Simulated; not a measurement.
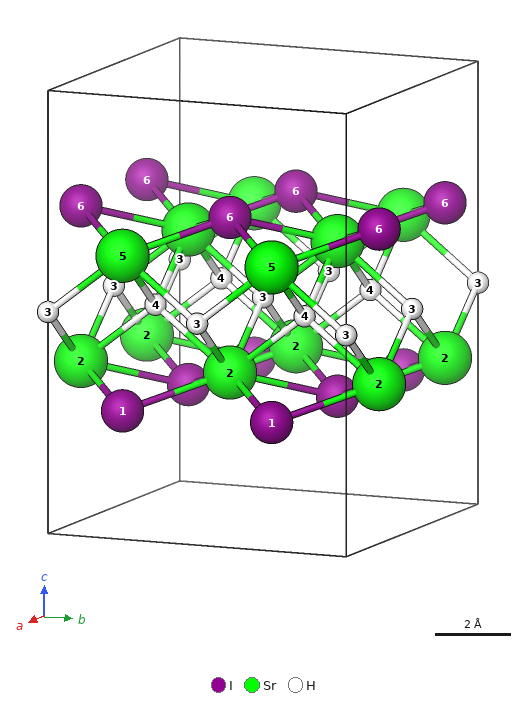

**Figure 1.** The structure as given in the input (ball-and-stick view of the 2 × 2 repeat of the cell, with the vacuum cut short, seen slightly off an axis; atoms are numbered from 1 in the order of the input). An atom can appear more than once, as a periodic image.

SrHI: geometry relaxation (part 1 of 3)

SrHI (slab, 6 atoms in the cell), computed with DFT PBE+D3(BJ), scalar-relativistic, plane waves, PAW, no spin polarisation.

The structure derives from an entry of the Crystallography Open Database. It belongs to a series of runs on one base structure; here: sheet relaxed with its cell in the plane. Figures and captions count atoms from 1; the log counts them from 0 in places.

### Input
```yaml
crystal:
  lattice:
    - [4.371, 0.0, 0.0]
    - [0.0, 4.371, 0.0]
    - [0.0, 0.0, 25.0699997744]
  atoms:
    - { symbol: I, position: [0.0, 0.5, 0.3988831308] }
    - { symbol: Sr, position: [0.5, 0.0, 0.4325887508] }
    - { symbol: H, position: [0.0, 0.0, 0.5] }
    - { symbol: H, position: [0.5, 0.5, 0.5] }
    - { symbol: Sr, position: [0.0, 0.5, 0.5674112492] }
    - { symbol: I, position: [0.5, 0.0, 0.6011168692] }
basis:
  ecutwfc: 600.0
  fft_grid_basis: typed
kpoints:
  mp_grid: { grid: [8, 8, 1] }
hamiltonian:
  xc: pbe
  dispersion: d3bj
  pseudopotentials: { kind: paw }
scf:
  occupations: { method: gaussian, width: 0.05 }
output:
  forces: true
  eigenvalues: true
  stress: true
efield:
  axis: 3
  dipole_correction: true
  ramp_width: 0.04
relax:
  adjacent_minimum: "off"
  f_tol: 0.02
  max_steps: 60
  cell: { fix: [c, alpha, beta], stress_tol: 0.05 }
```

Hardware: 1 thread of Arm Neoverse N1, 98 GiB of memory available, shared host.

Command:
```bash
dft run input.yaml --threads 1 --pin off --max-ram 2211MiB --backend cpu --events-out ev --progress --plain --runs-dir out
```

### Log
```
Engine: dft, aarch64-unknown-linux-gnu
Pseudopotentials: kind: paw
Pseudopotential: I, paw, valence charge 17, recommended cutoff 420 eV (normal), I.paw
Pseudopotential: Sr, paw, valence charge 10, recommended cutoff 420 eV (normal), Sr.paw
Pseudopotential: H, paw, valence charge 1, recommended cutoff 420 eV (normal), H.paw
Functional definition: PBE
  parameter kappa = 0.804
  parameter beta = 0.06672455060314922
  exchange = pbe_x(kappa = kappa, mu = beta*pi^2/3)
  correlation = pbe_c(beta = beta)
Crystal: 6 atoms, lattice volume = 478.978 Å³
Basis set: ecut = 600 eV, 16109 PW (Γ), exchange–correlation on 72×72×432 points (8 copies of the dense FFT grid, shifted against one another)
Bands: 34, of which v1, the nominal top of the filled ones, is band 28 counted from 1 (27 counted from 0)
Symmetry: 8 space group operations
k-points: 15 of 64
Non-local potential: I, projectors of the file, l = 0: 2, l = 1: 2, l = 2: 2, l = 3: 2
Non-local potential: Sr, projectors of the file, l = 0: 3, l = 1: 2, l = 2: 2
Non-local potential: H, projectors of the file, l = 0: 2, l = 1: 1
PAW form: soft (Blöchl's): semilocal exchange-correlation on the pseudo side does not see the compensation charge
PAW one-centre angular grid: I, 590 points (default); XC on 64 Gauss nodes
PAW one-centre angular grid: Sr, 110 points (default); XC on 64 Gauss nodes
PAW one-centre angular grid: H, 110 points (default); XC on 64 Gauss nodes
Initial density: superposition of atomic densities (neutral atoms: chi_scale 0, normalization atom), corrected by the library's trained network
Initial wavefunctions: pseudopotential atomic-orbital guess
Functional: x = pbe(κ = 0.804, μ = 0.2195149727645171), c = pbe(β = 0.06672455060314922)
SCF iter   1: F=—  HF=-22152.824999 eV  |F-HF|=—  |Δ(HF+E_count)|=         —  Δρ=8.92e-4  dr2=4.80e-3  ethr=1.77e-3  p=0.000 e·Å  D=1.11e-13 V/Å  ΔV_dip=-0.00 eV  dr2_dipole=2.30e-9  V_vac-E_F(+/−)=3.68/3.68 eV  ⟨swp⟩=16.5  Hψ=3928  notcnv=0
efield: sawtooth ramp at fractional position 0.9800 (placed from the atoms, in the widest stretch of the axis that holds none; the zero of the levels goes with the place), width 0.0400; the density the first Hamiltonian is built on has a dipole p = 0.000 e·Å; the dipole correction subtracts the counter field D = 1.11e-13 V/Å, which shifts the + side's vacuum level by -0.00 eV against the − side's; the planar-averaged density in the ramp window peaks in size at 1.5e-6 e/Å³
preconditioner: auto → Resta (q_TF=auto, 1.908 Å⁻¹)  ε∞=1.8  [insulator: Δε(μ)=2.451 eV  Ē_g=8.375 eV  σ=0.050 eV  W_gap=1.00  n_scr=58 (ndim 8)  ℏωp=7.6 eV  f_vac=0.649  D(μ)=0.00/eV (n_scr^D=0)  ε∞_Penn≈1.8  vacuum switching on, ρ_ref=5.1e-3 e/Å³]
SCF iter   2: F=—  HF=-22152.829297 eV  |F-HF|=—  |Δ(HF+E_count)|=   4.30e-3  Δρ=4.29e-4  dr2=1.17e-3  ethr=8.58e-6  p=-0.000 e·Å  D=-1.17e-5 V/Å  ΔV_dip=0.00 eV  dr2_dipole=4.97e-9  V_vac-E_F(+/−)=3.71/3.71 eV  ⟨swp⟩=2.7  Hψ=1177  notcnv=0  defer=16
SCF iter   3: F=—  HF=-22152.829974 eV  |F-HF|=—  |Δ(HF+E_count)|=   6.77e-4  Δρ=2.00e-4  dr2=1.51e-4  ethr=2.08e-6  p=0.000 e·Å  D=7.17e-6 V/Å  ΔV_dip=-0.00 eV  dr2_dipole=1.60e-9  V_vac-E_F(+/−)=3.70/3.70 eV  ⟨swp⟩=3.0  Hψ=1012  notcnv=0  defer=16
SCF iter   4: F=—  HF=-22152.830406 eV  |F-HF|=—  |Δ(HF+E_count)|=   4.32e-4  Δρ=6.33e-5  dr2=1.64e-5  ethr=2.70e-7  p=-0.000 e·Å  D=-4.70e-6 V/Å  ΔV_dip=0.00 eV  dr2_dipole=5.78e-10  V_vac-E_F(+/−)=3.70/3.70 eV  ⟨swp⟩=2.3  Hψ=772  notcnv=0  defer=16
SCF iter   5: F=—  HF=-22152.830569 eV  |F-HF|=—  |Δ(HF+E_count)|=   1.63e-4  Δρ=1.94e-5  dr2=2.89e-6  ethr=2.93e-8  p=0.000 e·Å  D=4.36e-6 V/Å  ΔV_dip=-0.00 eV  dr2_dipole=6.37e-10  V_vac-E_F(+/−)=3.70/3.70 eV  ⟨swp⟩=2.7  Hψ=916  notcnv=0  defer=17
iter 6 did not close the SCF: its close was put off until two iterations running show no level that it waits for move by more than its bar (scf_convergence_deferred on its scf_iter line)
SCF iter   6: F=-22152.830571 eV  HF=-22152.830571 eV  |F-HF|=2.70e-7  |Δ(HF+E_count)|=   1.58e-6  Δρ=3.56e-6  dr2=5.93e-8  ethr=1.79e-10  p=-0.000 e·Å  D=-2.95e-6 V/Å  ΔV_dip=0.00 eV  dr2_dipole=2.78e-10  V_vac-E_F(+/−)=3.71/3.71 eV  ⟨swp⟩=15.7  Hψ=3854  notcnv=0
iter 7 did not close the SCF: its close was put off until two iterations running show no level that it waits for move by more than its bar (scf_convergence_deferred on its scf_iter line)
SCF iter   7: F=-22152.830571 eV  HF=-22152.830571 eV  |F-HF|=8.89e-9  |Δ(HF+E_count)|=   2.78e-7  Δρ=8.74e-7  dr2=5.21e-9  ethr=1.06e-10  p=0.000 e·Å  D=4.13e-6 V/Å  ΔV_dip=-0.00 eV  dr2_dipole=5.48e-10  V_vac-E_F(+/−)=3.71/3.71 eV  ⟨swp⟩=6.3  Hψ=2404  notcnv=0
SCF iter   8: F=-22152.830571 eV  HF=-22152.830571 eV  |F-HF|=2.09e-9  |Δ(HF+E_count)|=   1.19e-8  Δρ=3.22e-7  dr2=2.00e-9  ethr=9.30e-12  p=-0.000 e·Å  D=-4.49e-6 V/Å  ΔV_dip=0.00 eV  dr2_dipole=6.39e-10  V_vac-E_F(+/−)=3.71/3.71 eV  ⟨swp⟩=3.7  Hψ=1917  notcnv=0
SCF 1 converged in 8 iterations: F = -22152.830571 eV  dr2 = 2.00e-9
  greatest PAW one-centre occupation: 0.999 electrons in one spin orbital (limit 2), on the I atom at site 5 (counted from 0), in its partial waves of l = 2
relax step   1: F+E_penalty+E_count = -22152.83057117 eV  Δ(F+E_penalty+E_count) = +0.000e0 eV  max|allowed force component| = 1.997e0 eV/Å  Δτ_max = 0.0000 Å  P = +0.074 GPa  Ω = 478.978 Å³  fix = [c, alpha, beta]  reactions: c -0.519 GPa  (8 SCF iters, dr2 threshold 1.00e-7 eV, accepted)
Crystal: 6 atoms, lattice volume = 479.702 Å³
Initial density: handed on by an earlier stage of this run
Initial wavefunctions: those handed on with the density
iter 1 solved again at ethr=1.02e-4 eV; its pass at ethr=3.10e-3 eV (dr2=5.72e-2 eV) is discarded
SCF iter   1: F=—  HF=-22153.633437 eV  |F-HF|=—  |Δ(HF+E_count)|=         —  Δρ=2.69e-3  dr2=4.54e-2  ethr=1.02e-4  p=-0.000 e·Å  D=-4.49e-6 V/Å  ΔV_dip=0.00 eV  dr2_dipole=9.51e-10  V_vac-E_F(+/−)=3.73/3.73 eV  ⟨swp⟩=2.4  Hψ=3560  notcnv=0
efield: sawtooth ramp at fractional position 0.9800 (handed on by an earlier solve), width 0.0400; the density the first Hamiltonian is built on has a dipole p = -0.000 e·Å; the dipole correction subtracts the counter field D = -4.49e-6 V/Å, which shifts the + side's vacuum level by +0.00 eV against the − side's; the planar-averaged density in the ramp window peaks in size at 5.7e-7 e/Å³
preconditioner: auto → Resta (q_TF=auto, 1.907 Å⁻¹)  ε∞=1.5  [insulator: Δε(μ)=3.216 eV  Ē_g=13.105 eV  σ=0.050 eV  W_gap=1.00  n_scr=58 (ndim 8)  ℏωp=9.6 eV  f_vac=0.654  D(μ)=0.00/eV (n_scr^D=0)  ε∞_Penn≈1.5  vacuum switching on, ρ_ref=1.2e-2 e/Å³]
SCF iter   2: F=—  HF=-22153.639906 eV  |F-HF|=—  |Δ(HF+E_count)|=   6.47e-3  Δρ=1.54e-3  dr2=9.37e-3  ethr=8.11e-5  p=0.000 e·Å  D=4.48e-6 V/Å  ΔV_dip=-0.00 eV  dr2_dipole=2.57e-10  V_vac-E_F(+/−)=3.98/3.98 eV  ⟨swp⟩=3.7  Hψ=814  notcnv=0
SCF iter   3: F=—  HF=-22153.642708 eV  |F-HF|=—  |Δ(HF+E_count)|=   2.80e-3  Δρ=5.70e-4  dr2=2.00e-3  ethr=1.67e-5  p=-0.000 e·Å  D=-1.82e-6 V/Å  ΔV_dip=0.00 eV  dr2_dipole=2.75e-10  V_vac-E_F(+/−)=3.99/3.99 eV  ⟨swp⟩=3.1  Hψ=960  notcnv=0
SCF iter   4: F=—  HF=-22153.643194 eV  |F-HF|=—  |Δ(HF+E_count)|=   4.86e-4  Δρ=8.30e-5  dr2=3.04e-5  ethr=3.57e-6  p=0.000 e·Å  D=3.62e-6 V/Å  ΔV_dip=-0.00 eV  dr2_dipole=1.23e-10  V_vac-E_F(+/−)=4.06/4.06 eV  ⟨swp⟩=2.0  Hψ=646  notcnv=0
SCF iter   5: F=—  HF=-22153.643357 eV  |F-HF|=—  |Δ(HF+E_count)|=   1.63e-4  Δρ=1.87e-5  dr2=1.83e-6  ethr=5.44e-8  p=-0.000 e·Å  D=-1.56e-6 V/Å  ΔV_dip=0.00 eV  dr2_dipole=2.37e-10  V_vac-E_F(+/−)=4.05/4.05 eV  ⟨swp⟩=2.0  Hψ=780  notcnv=0
iter 6 did not close the SCF: its close was put off until two iterations running show no level that it waits for move by more than its bar (scf_convergence_deferred on its scf_iter line)
SCF iter   6: F=-22153.643358 eV  HF=-22153.643358 eV  |F-HF|=7.71e-8  |Δ(HF+E_count)|=   1.24e-6  Δρ=4.58e-6  dr2=8.12e-8  ethr=1.07e-9  p=0.000 e·Å  D=4.80e-6 V/Å  ΔV_dip=-0.00 eV  dr2_dipole=3.03e-10  V_vac-E_F(+/−)=4.05/4.05 eV  ⟨swp⟩=12.2  Hψ=2817  notcnv=0
iter 7 did not close the SCF: its close was put off until two iterations running show no level that it waits for move by more than its bar (scf_convergence_deferred on its scf_iter line)
SCF iter   7: F=-22153.643358 eV  HF=-22153.643358 eV  |F-HF|=8.44e-10  |Δ(HF+E_count)|=   9.54e-8  Δρ=7.50e-7  dr2=3.85e-9  ethr=1.45e-10  p=-0.000 e·Å  D=-3.80e-6 V/Å  ΔV_dip=0.00 eV  dr2_dipole=7.35e-10  V_vac-E_F(+/−)=4.05/4.05 eV  ⟨swp⟩=2.2  Hψ=1694  notcnv=0
SCF iter   8: F=-22153.643358 eV  HF=-22153.643358 eV  |F-HF|=4.19e-9  |Δ(HF+E_count)|=   2.47e-9  Δρ=3.91e-7  dr2=3.54e-9  ethr=6.88e-12  p=0.000 e·Å  D=8.32e-6 V/Å  ΔV_dip=-0.00 eV  dr2_dipole=1.27e-9  V_vac-E_F(+/−)=4.05/4.05 eV  ⟨swp⟩=2.0  Hψ=1554  notcnv=0
SCF 2 converged in 8 iterations: F = -22153.643358 eV  dr2 = 3.54e-9
  greatest PAW one-centre occupation: 0.999 electrons in one spin orbital (limit 2), on the I atom at site 0 (counted from 0), in its partial waves of l = 2
relax step   2: F+E_penalty+E_count = -22153.64335792 eV  Δ(F+E_penalty+E_count) = -8.128e-1 eV  max|allowed force component| = 1.267e0 eV/Å  Δτ_max = 0.1976 Å  P = -0.212 GPa  Ω = 479.702 Å³  energy of the carried Pulay correction = -1.583e-6 eV  fix = [c, alpha, beta]  reactions: c -0.092 GPa  (8 SCF iters, dr2 threshold 6.00e-7 eV, accepted)
Crystal: 6 atoms, lattice volume = 471.905 Å³
Basis set: ecut = 600 eV, 15821 PW (Γ), exchange–correlation on 72×72×432 points (8 copies of the dense FFT grid, shifted against one another)
iter 1 solved again at ethr=1.02e-4 eV; its pass at ethr=3.10e-3 eV (dr2=5.72e-2 eV) is discarded
SCF iter   1: F=—  HF=-22154.061915 eV  |F-HF|=—  |Δ(HF+E_count)|=         —  Δρ=2.92e-3  dr2=5.07e-2  ethr=1.02e-4  p=0.000 e·Å  D=8.32e-6 V/Å  ΔV_dip=-0.00 eV  dr2_dipole=6.44e-9  V_vac-E_F(+/−)=4.05/4.05 eV  ⟨swp⟩=2.7  Hψ=3872  notcnv=0
efield: sawtooth ramp at fractional position 0.9800 (handed on by an earlier solve), width 0.0400; the density the first Hamiltonian is built on has a dipole p = 0.000 e·Å; the dipole correction subtracts the counter field D = 8.32e-6 V/Å, which shifts the + side's vacuum level by -0.00 eV against the − side's; the planar-averaged density in the ramp window peaks in size at 9.8e-7 e/Å³
preconditioner: auto → Resta (q_TF=auto, 1.913 Å⁻¹)  ε∞=1.5  [insulator: Δε(μ)=3.814 eV  Ē_g=13.044 eV  σ=0.050 eV  W_gap=1.00  n_scr=50 (ndim 8)  ℏωp=9.7 eV  f_vac=0.648  D(μ)=0.00/eV (n_scr^D=0)  ε∞_Penn≈1.5  vacuum switching on, ρ_ref=1.2e-2 e/Å³]
SCF iter   2: F=—  HF=-22154.063573 eV  |F-HF|=—  |Δ(HF+E_count)|=   1.66e-3  Δρ=1.60e-3  dr2=9.84e-3  ethr=9.05e-5  p=-0.000 e·Å  D=-1.50e-5 V/Å  ΔV_dip=0.00 eV  dr2_dipole=1.23e-9  V_vac-E_F(+/−)=4.27/4.27 eV  ⟨swp⟩=3.7  Hψ=811  notcnv=0
SCF iter   3: F=—  HF=-22154.064611 eV  |F-HF|=—  |Δ(HF+E_count)|=   1.04e-3  Δρ=6.51e-4  dr2=2.15e-3  ethr=1.76e-5  p=-0.000 e·Å  D=-3.34e-6 V/Å  ΔV_dip=0.00 eV  dr2_dipole=6.43e-10  V_vac-E_F(+/−)=4.25/4.25 eV  ⟨swp⟩=3.0  Hψ=910  notcnv=0
SCF iter   4: F=—  HF=-22154.065439 eV  |F-HF|=—  |Δ(HF+E_count)|=   8.28e-4  Δρ=9.24e-5  dr2=3.54e-5  ethr=3.83e-6  p=-0.000 e·Å  D=-1.16e-5 V/Å  ΔV_dip=0.00 eV  dr2_dipole=2.82e-10  V_vac-E_F(+/−)=4.29/4.29 eV  ⟨swp⟩=2.1  Hψ=654  notcnv=0
SCF iter   5: F=—  HF=-22154.065607 eV  |F-HF|=—  |Δ(HF+E_count)|=   1.68e-4  Δρ=1.92e-5  dr2=1.45e-6  ethr=6.32e-8  p=-0.000 e·Å  D=-3.40e-6 V/Å  ΔV_dip=0.00 eV  dr2_dipole=6.32e-10  V_vac-E_F(+/−)=4.29/4.29 eV  ⟨swp⟩=2.0  Hψ=776  notcnv=0
SCF iter   6: F=-22154.065608 eV  HF=-22154.065608 eV  |F-HF|=3.84e-8  |Δ(HF+E_count)|=   1.21e-6  Δρ=4.85e-6  dr2=9.18e-8  ethr=1.07e-9  p=-0.000 e·Å  D=-1.69e-5 V/Å  ΔV_dip=0.00 eV  dr2_dipole=1.98e-9  V_vac-E_F(+/−)=4.29/4.29 eV  ⟨swp⟩=11.5  Hψ=2826  notcnv=0
the search or the solves at the SCF's close seem to have found levels that the self-consistency loop had missed (the run counts 1). By its estimate they hold under 1e-12 electrons; where the run keeps them, the occupations were computed again with them
SCF 3 converged in 6 iterations: F = -22154.065608 eV  dr2 = 9.18e-8
relax step   3: F+E_penalty+E_count = -22154.06560835 eV  Δ(F+E_penalty+E_count) = -4.223e-1 eV  max|allowed force component| = 2.757e-1 eV/Å  Δτ_max = 0.1924 Å  P = -0.259 GPa  Ω = 471.905 Å³  energy of the carried Pulay correction = +1.561e-5 eV  fix = [c, alpha, beta]  reactions: c +0.073 GPa  (6 SCF iters, dr2 threshold 6.00e-7 eV, accepted)
Crystal: 6 atoms, lattice volume = 458.715 Å³
Basis set: ecut = 600 eV, 15285 PW (Γ), exchange–correlation on 72×72×432 points (8 copies of the dense FFT grid, shifted against one another)
iter 1 solved again at ethr=1.77e-5 eV; its pass at ethr=3.10e-3 eV (dr2=9.89e-3 eV) is discarded
SCF iter   1: F=—  HF=-22154.109872 eV  |F-HF|=—  |Δ(HF+E_count)|=         —  Δρ=1.46e-3  dr2=9.00e-3  ethr=1.77e-5  p=-0.000 e·Å  D=-1.69e-5 V/Å  ΔV_dip=0.00 eV  dr2_dipole=2.43e-8  V_vac-E_F(+/−)=4.38/4.38 eV  ⟨swp⟩=3.1  Hψ=3740  notcnv=0
efield: sawtooth ramp at fractional position 0.9800 (handed on by an earlier solve), width 0.0400; the density the first Hamiltonian is built on has a dipole p = -0.000 e·Å; the dipole correction subtracts the counter field D = -1.69e-5 V/Å, which shifts the + side's vacuum level by +0.00 eV against the − side's; the planar-averaged density in the ramp window peaks in size at 1.4e-7 e/Å³
preconditioner: auto → Resta (q_TF=auto, 1.922 Å⁻¹)  ε∞=1.6  [insulator: Δε(μ)=3.960 eV  Ē_g=13.002 eV  σ=0.050 eV  W_gap=1.00  n_scr=50 (ndim 8)  ℏωp=9.8 eV  f_vac=0.638  D(μ)=0.00/eV (n_scr^D=0)  ε∞_Penn≈1.6  vacuum switching on, ρ_ref=1.2e-2 e/Å³]
SCF iter   2: F=—  HF=-22154.108776 eV  |F-HF|=—  |Δ(HF+E_count)|=   1.10e-3  Δρ=6.69e-4  dr2=1.59e-3  ethr=1.61e-5  p=0.000 e·Å  D=2.85e-5 V/Å  ΔV_dip=-0.00 eV  dr2_dipole=5.52e-9  V_vac-E_F(+/−)=4.41/4.41 eV  ⟨swp⟩=2.0  Hψ=671  notcnv=0
SCF iter   3: F=—  HF=-22154.109068 eV  |F-HF|=—  |Δ(HF+E_count)|=   2.92e-4  Δρ=2.02e-4  dr2=5.82e-4  ethr=2.84e-6  p=-0.000 e·Å  D=-1.69e-5 V/Å  ΔV_dip=0.00 eV  dr2_dipole=2.69e-8  V_vac-E_F(+/−)=4.38/4.38 eV  ⟨swp⟩=2.1  Hψ=810  notcnv=0
SCF iter   4: F=—  HF=-22154.109124 eV  |F-HF|=—  |Δ(HF+E_count)|=   5.66e-5  Δρ=6.69e-5  dr2=1.76e-5  ethr=1.04e-6  p=0.000 e·Å  D=2.07e-5 V/Å  ΔV_dip=-0.00 eV  dr2_dipole=8.78e-10  V_vac-E_F(+/−)=4.40/4.40 eV  ⟨swp⟩=2.5  Hψ=800  notcnv=0
SCF iter   5: F=—  HF=-22154.109142 eV  |F-HF|=—  |Δ(HF+E_count)|=   1.73e-5  Δρ=1.69e-5  dr2=1.03e-6  ethr=3.14e-8  p=0.000 e·Å  D=7.25e-6 V/Å  ΔV_dip=-0.00 eV  dr2_dipole=1.47e-9  V_vac-E_F(+/−)=4.40/4.40 eV  ⟨swp⟩=2.3  Hψ=728  notcnv=0
SCF iter   6: F=-22154.109142 eV  HF=-22154.109142 eV  |F-HF|=2.52e-8  |Δ(HF+E_count)|=   5.35e-7  Δρ=3.92e-6  dr2=4.08e-8  ethr=1.07e-9  p=0.000 e·Å  D=2.21e-5 V/Å  ΔV_dip=-0.00 eV  dr2_dipole=1.47e-9  V_vac-E_F(+/−)=4.40/4.40 eV  ⟨swp⟩=10.4  Hψ=2667  notcnv=0
the search or the solves at the SCF's close seem to have found levels that the self-consistency loop had missed (the run counts 1). By its estimate they hold under 1e-12 electrons; where the run keeps them, the occupations were computed again with them
SCF 4 converged in 6 iterations: F = -22154.109142 eV  dr2 = 4.08e-8
relax step   4: F+E_penalty+E_count = -22154.10914231 eV  Δ(F+E_penalty+E_count) = -4.353e-2 eV  max|allowed force component| = 1.492e-1 eV/Å  Δτ_max = 0.0774 Å  P = -0.087 GPa  Ω = 458.715 Å³  energy of the carried Pulay correction = +4.535e-5 eV  fix = [c, alpha, beta]  reactions: c +0.077 GPa  (6 SCF iters, dr2 threshold 6.00e-7 eV, accepted)
Crystal: 6 atoms, lattice volume = 454.251 Å³
Basis set: ecut = 600 eV, 15109 PW (Γ), exchange–correlation on 72×72×432 points (8 copies of the dense FFT grid, shifted against one another)
iter 1 solved again at ethr=1.42e-6 eV; its pass at ethr=3.10e-3 eV (dr2=7.95e-4 eV) is discarded
```

Run time: the run behind this (6 atoms in its input) needed 9.6 min (wall time) on one thread of Arm Neoverse N1. The machine was shared, and the program was a development build.
